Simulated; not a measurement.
## Single-point calculation of TiNi

The run: single-point calculation of TiNi (4 atoms in the cell). Method and program: DFT PBEsol, scalar-relativistic, plane waves, PAW, no spin polarisation.

The structure derives from an entry of the Crystallography Open Database. It belongs to a series of runs on one base structure; here: bands on a fine mesh, Fermi surface. Figures and captions count atoms from 1; the log counts them from 0 in places.

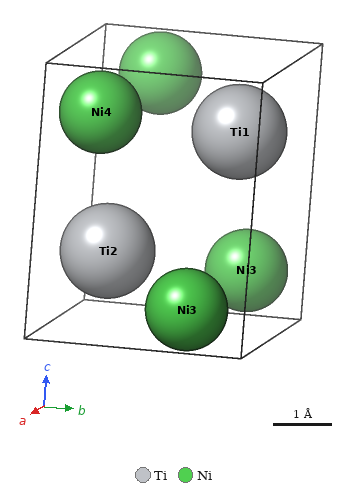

**Figure 1.** The structure (spheres-only view of the cell of the calculation, seen slightly off an axis; atoms are numbered from 1 in the order of the input).

The input:
```yaml
crystal:
  lattice:
    - [2.9365707615, 0.0, -0.1258405202]
    - [0.0, 3.9974449064, 0.0]
    - [-0.8708082561, 0.0, 4.7008166648]
  atoms:
    - { symbol: Ti, position: [0.382878794, 0.75, 0.7172310827] }
    - { symbol: Ti, position: [0.617121206, 0.25, 0.2827689173] }
    - { symbol: Ni, position: [0.0665839064, 0.75, 0.1698182806] }
    - { symbol: Ni, position: [0.9334160936, 0.25, 0.8301817194] }
basis:
  ecutwfc: 420
  ecutrho_ratio: 4
kpoints:
  mp_grid: { grid: [12, 8, 8] }
hamiltonian:
  xc: pbesol
scf:
  occupations: { method: gaussian, width: 0.05 }
output:
  forces: true
  stress: true
  eigenvalues: true
  eigenstates:
    nscf_kmesh: { grid: [16, 12, 10] }
    de_dk: true
    e_range: [-2.5, 2.5]
  write_density: true
  write_potential: true
  elf: true
  volumetric_format: npy
```

Launch command:
```bash
dft run input.yaml --threads 4 --pin off --max-ram 9216MiB --backend cpu --events-out ev --progress --plain --runs-dir out
```

Output:
```
Engine: dft, x86_64-unknown-linux-gnu
Pseudopotentials: kind: paw
Pseudopotential: Ti, paw, valence charge 12, recommended cutoff 420 eV (normal), Ti.paw
Pseudopotential: Ni, paw, valence charge 18, recommended cutoff 420 eV (normal), Ni.paw
Functional definition: PBEsol
  exchange = pbesol_x
  correlation = pbesol_c
Crystal: 4 atoms, lattice volume = 54.744 Å³
Basis set: ecut = 420 eV, 1061 PW (Γ), exchange–correlation on 40×54×64 points (8 copies of the dense FFT grid, shifted against one another)
Bands: 36, of which v1, the nominal top of the filled ones, is band 30 counted from 1 (29 counted from 0)
Symmetry: 4 space group operations
Space group: P21/m (ITA 11), of the structure as read, at distance tolerance 3.8e-5 Å
k-points: 250 of 768
Non-local potential: Ti, projectors of the file, l = 0: 3, l = 1: 2, l = 2: 3, l = 3: 1
Non-local potential: Ni, projectors of the file, l = 0: 3, l = 1: 2, l = 2: 3, l = 3: 1
PAW form: soft (Blöchl's): semilocal exchange-correlation on the pseudo side does not see the compensation charge
PAW frozen core: Ti, regenerated for the run's functional, and the local potential with it (the file was generated under x = pbe(κ = 0.804, μ = 0.2195149727645171), c = pbe(β = 0.06672455060314922))
PAW frozen core: Ni, regenerated for the run's functional, and the local potential with it (the file was generated under x = pbe(κ = 0.804, μ = 0.2195149727645171), c = pbe(β = 0.06672455060314922))
PAW one-centre angular grid: Ti, 590 points (default); XC on 64 Gauss nodes
PAW one-centre angular grid: Ni, 590 points (default); XC on 64 Gauss nodes
Initial density: superposition of atomic densities (neutral atoms: chi_scale 0, normalization atom), corrected by the library's trained network
Initial wavefunctions: pseudopotential atomic-orbital guess
Functional: x = pbesol(κ = 0.804, μ = 0.12345679012345678), c = pbesol(β = 0.046)
SCF iter   1: F=—  HF=-16559.409581 eV  |F-HF|=—  |Δ(HF+E_count)|=         —  Δρ=2.26e-2  dr2=1.60e-1  ethr=1.77e-3  ⟨swp⟩=3.6  Hψ=27383  notcnv=0
preconditioner: auto → Kerker (q_TF=auto, 2.770 Å⁻¹)  [metal: Δε(μ)=0.005 eV  Ē_g=3.756 eV  σ=0.050 eV  W_gap=0.06  n_scr=18 (ndim 8)  ℏωp=26.6 eV  f_vac=0.000  D(μ)=2.82/eV (n_scr^D=24)]
SCF iter   2: F=—  HF=-16559.385460 eV  |F-HF|=—  |Δ(HF+E_count)|=   2.41e-2  Δρ=4.16e-3  dr2=7.54e-3  ethr=2.67e-4  ⟨swp⟩=2.1  Hψ=14586  notcnv=0  defer=384
SCF iter   3: F=—  HF=-16559.383820 eV  |F-HF|=—  |Δ(HF+E_count)|=   1.64e-3  Δρ=1.93e-3  dr2=2.10e-3  ethr=1.26e-5  ⟨swp⟩=1.6  Hψ=9989  notcnv=0  defer=384
SCF iter   4: F=—  HF=-16559.383362 eV  |F-HF|=—  |Δ(HF+E_count)|=   4.59e-4  Δρ=5.33e-4  dr2=2.16e-4  ethr=3.51e-6  ⟨swp⟩=2.0  Hψ=12028  notcnv=0  defer=384
SCF iter   5: F=—  HF=-16559.383331 eV  |F-HF|=—  |Δ(HF+E_count)|=   3.05e-5  Δρ=2.11e-4  dr2=2.55e-5  ethr=3.60e-7  ⟨swp⟩=2.2  Hψ=12903  notcnv=0  defer=384
SCF iter   6: F=—  HF=-16559.383344 eV  |F-HF|=—  |Δ(HF+E_count)|=   1.30e-5  Δρ=6.22e-5  dr2=1.24e-6  ethr=4.26e-8  ⟨swp⟩=2.0  Hψ=12862  notcnv=0  defer=384
SCF iter   7: F=—  HF=-16559.383344 eV  |F-HF|=—  |Δ(HF+E_count)|=   6.65e-7  Δρ=9.89e-6  dr2=4.89e-8  ethr=2.06e-9  ⟨swp⟩=2.4  Hψ=12876  notcnv=0  defer=384
SCF iter   8: F=—  HF=-16559.383344 eV  |F-HF|=—  |Δ(HF+E_count)|=   6.44e-9  Δρ=3.98e-6  dr2=8.54e-9  ethr=8.14e-11  ⟨swp⟩=2.0  Hψ=13828  notcnv=0  defer=384
SCF iter   9: F=—  HF=-16559.383344 eV  |F-HF|=—  |Δ(HF+E_count)|=  9.57e-10  Δρ=8.62e-7  dr2=3.22e-10  ethr=1.42e-11  ⟨swp⟩=2.4  Hψ=14115  notcnv=0  defer=384
SCF iter  10: F=—  HF=-16559.383344 eV  |F-HF|=—  |Δ(HF+E_count)|=  2.91e-11  Δρ=1.71e-7  dr2=1.67e-11  ethr=1.00e-12  ⟨swp⟩=1.1  Hψ=8642  notcnv=0  defer=384
SCF iter  11: F=-16559.383344 eV  HF=-16559.383344 eV  |F-HF|=0.00e0  |Δ(HF+E_count)|=    0.00e0  Δρ=6.41e-8  dr2=1.21e-12  ethr=1.00e-12  ⟨swp⟩=9.4  Hψ=41718  notcnv=0
SCF 1 converged in 11 iterations: F = -16559.383344 eV  dr2 = 1.21e-12
  greatest PAW one-centre occupation: 1.000 electrons in one spin orbital (limit 2), on the Ni atom at site 3 (counted from 0), in its partial waves of l = 1
```

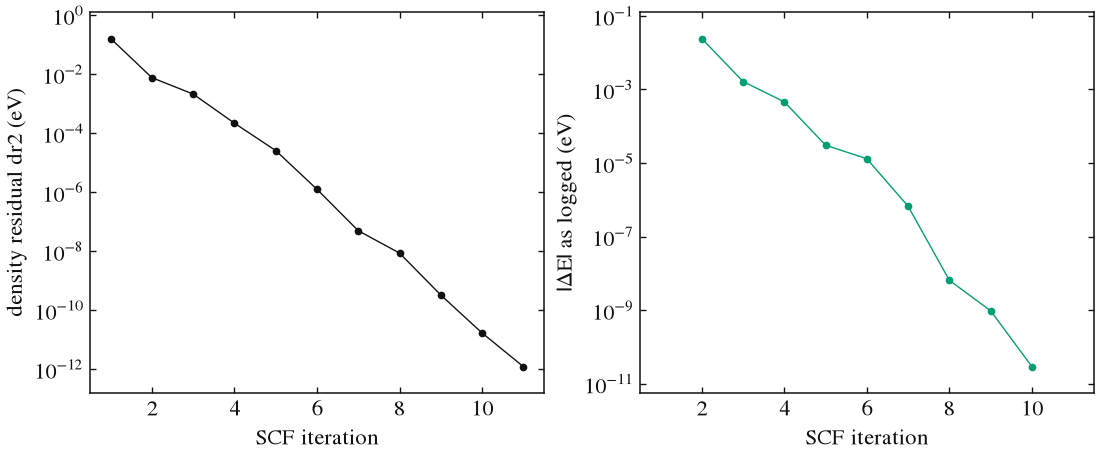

**Figure 2.** Convergence of the self-consistent field: density residual dr2 and size of the energy change against the SCF iteration. The residual falls at every step.

```
NSCF: frozen V_eff on 574 k-points
SCF converged after 11 iterations
Free energy (F): -16559.383344 eV
Harris-Foulkes:  -16559.383344 eV  (|F-HF|=0.00e0)
Internal energy: -16559.379827 eV  (E = F + TS)
E sigma→0 (E₀):  -16559.381585 eV
Entropy (-TS):   -0.003517 eV (-0.879 meV/atom)
Fermi energy:    15.727516 eV
--- Per-component energies (eV) ---
  E_band       = -930.170851
  E_kinetic    = 1112.037737
  E_local      = -9546.376750  (includes V_loc(G=0)·N_el)
  E_nonlocal   = 1282.769842
  E_hartree    = 4032.289638
  E_xc         = -364.501176
  E_vxc        = -464.508074  (∫ρ·V_xc dr)
  E_paw        = -5229.368100  (= ΣΔE_a)
  E_vpaw       = -1378.674160  (= ΣTr[D̂ρ^β])
  E_aug_tail   = 0.001193  (compensation charges beyond the density's cutoff)
  E_ewald      = -7846.905557
  E_core_change = 0.673346  (= ΣΔE_core)
  E_smearing   = -0.003517  (= −TS)
  E_closure    = 0.000000  (closes the sum)
  Σ components = -16559.383344   (vs F -16559.383344, Δ=0.00e0)
--- Forces (eV/Å), atoms counted from 1 ---
  atom   1  Ti     0.00410169    -0.00000000    -0.00194320
  atom   2  Ti    -0.00410169     0.00000000     0.00194320
  atom   3  Ni     0.01116258     0.00000000    -0.00186156
  atom   4  Ni    -0.01116258    -0.00000000     0.00186156
  max |Σ_I F_I| component: 1.73e-18 eV/Å
--- Stress (GPa, compression-positive) ---
       -4.642262      -0.000000      -0.094687
       -0.000000      -4.648637       0.000000
       -0.094687       0.000000      -4.592118
  P = ⅓ Tr σ = -4.6277 GPa (-46.277 kbar)
--- Band table (eV; the first three rows and the last of 250) ---
  k-point 0: bands = ["-87.5363", "-87.5280", "-48.1461", "-48.0936", "-48.0763", "-48.0467", "-48.0130", "-48.0051", "-41.0680", "-41.0304", "-17.4913", "-17.4595", "-17.3549", "-17.2844", "-17.2741", "-17.2509", "8.0539", "11.6502", "11.9342", "12.0580", "12.2087", "13.1149", "13.5216", "13.6285", "13.6882", "14.0584", "14.0682", "14.1482", "15.2357", "15.9715", "16.1880", "16.2849", "17.3577", "17.4987", "17.6736", "18.0875"]
  k-point 1: bands = ["-87.5363", "-87.5280", "-48.1461", "-48.0936", "-48.0763", "-48.0469", "-48.0130", "-48.0051", "-41.0667", "-41.0313", "-17.4877", "-17.4543", "-17.3587", "-17.2919", "-17.2748", "-17.2498", "8.1752", "11.6794", "11.8354", "12.1106", "12.1801", "13.1000", "13.4315", "13.6091", "13.7026", "13.9753", "14.0890", "14.1197", "15.1948", "15.9522", "16.1716", "16.3143", "16.9711", "17.5467", "17.7544", "18.0978"]
  k-point 2: bands = ["-87.5363", "-87.5281", "-48.1460", "-48.0937", "-48.0762", "-48.0472", "-48.0130", "-48.0051", "-41.0634", "-41.0339", "-17.4777", "-17.4391", "-17.3689", "-17.3122", "-17.2766", "-17.2475", "8.5256", "11.3809", "11.8697", "12.1382", "12.2572", "13.0667", "13.2150", "13.5252", "13.7343", "13.9186", "13.9607", "14.0930", "15.1355", "15.9319", "16.0798", "16.3869", "16.6043", "17.6474", "17.7566", "17.9694"]
  k-point 249: bands = ["-87.5312", "-87.5312", "-48.1273", "-48.1273", "-48.0517", "-48.0517", "-48.0258", "-48.0258", "-41.0116", "-41.0116", "-17.6004", "-17.6004", "-17.4256", "-17.4256", "-17.2979", "-17.2979", "11.6282", "11.6282", "12.0433", "12.0433", "13.0508", "13.0508", "13.1804", "13.1804", "14.0838", "14.0838", "14.8909", "14.8909", "15.5932", "15.5932", "15.9903", "15.9903", "16.3285", "16.3285", "18.1024", "18.1024"]
--- Fermi surface from the table of eigenstates, both spin states counted (twice the sheets' area in a run without spin) ---
  How far the three rows differ hints at the mesh's error and does not bound it.
  reading                E - E_F (eV)   area (Å⁻²)  resistivity times mean free path along x, y, z (Ω·m²), under one mean free path over the surface
  by tetrahedra               -0.0050       18.771  1.3211e-15  1.8479e-15  1.8783e-15
  by the states' slopes        0.0061       20.476  1.2035e-15  1.7895e-15  1.6488e-15
  on every second point       -0.0168       15.688  1.4593e-15  2.5442e-15  2.2625e-15
```

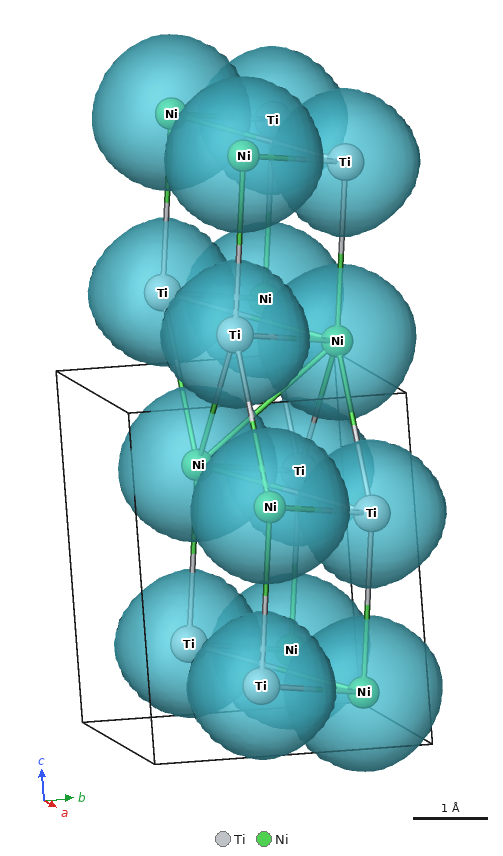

**Figure 3.** Isosurface of the valence electron density at 0.4 e/Å³ (cyan), seen slightly off an axis. Sticks mark near contacts. The outline is the cell set on symmetry axes. At this value the density breaks into separate islands; it holds about 85 % of the electrons treated as valence (semicore included). It is pinched off along the Ti–Ni (2.52 Å), Ni–Ni (2.55 Å) and Ti–Ni (2.57 Å) contacts. On the grid the lowest density along these lines, outside the cores, is 0.31 e/Å³ (Ti–Ni, 2.52 Å), 0.33 e/Å³ (Ni–Ni, 2.55 Å) and 0.3 e/Å³ (Ti–Ni, 2.57 Å). The fields are those of the smooth PAW valence density.

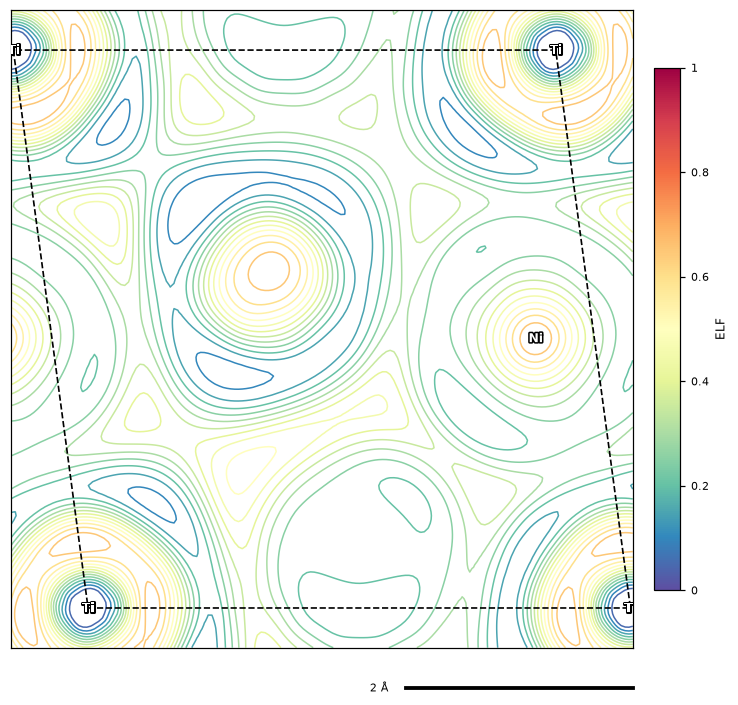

**Figure 4.** Electron localisation function on the (11̄0) plane of the conventional cell. Ti–Ni (2.52 Å): the ELF is about 0.25 at the midpoint (no shared electron pair). Ti–Ni (2.55 Å): the ELF is about 0.25 at the midpoint (no localised pair between them). The strong features right at Ti and Ni lie inside the PAW spheres (semicore, d or f shells) and say nothing about bonding.

Summary:

```csv
quantity,value
outcome,converged
space group (tolerance 0.01 Å),P2₁/m (11)
electrons treated,60
free energy,−16559.3833 eV
Fermi energy,15.728 eV
gap on the k-point mesh,none (metallic)
pressure,−4.63 GPa
largest force (length of the vector),0.011 eV/Å
hardware,"4 threads of Intel Xeon @ 2.50GHz (Skylake/Cascade Lake), 32 GiB of memory available, shared host"
wall time,25 s (CPU time 93 s)
peak memory,1 GiB
```

The run has no spin polarisation, so a magnetic state may lie lower.
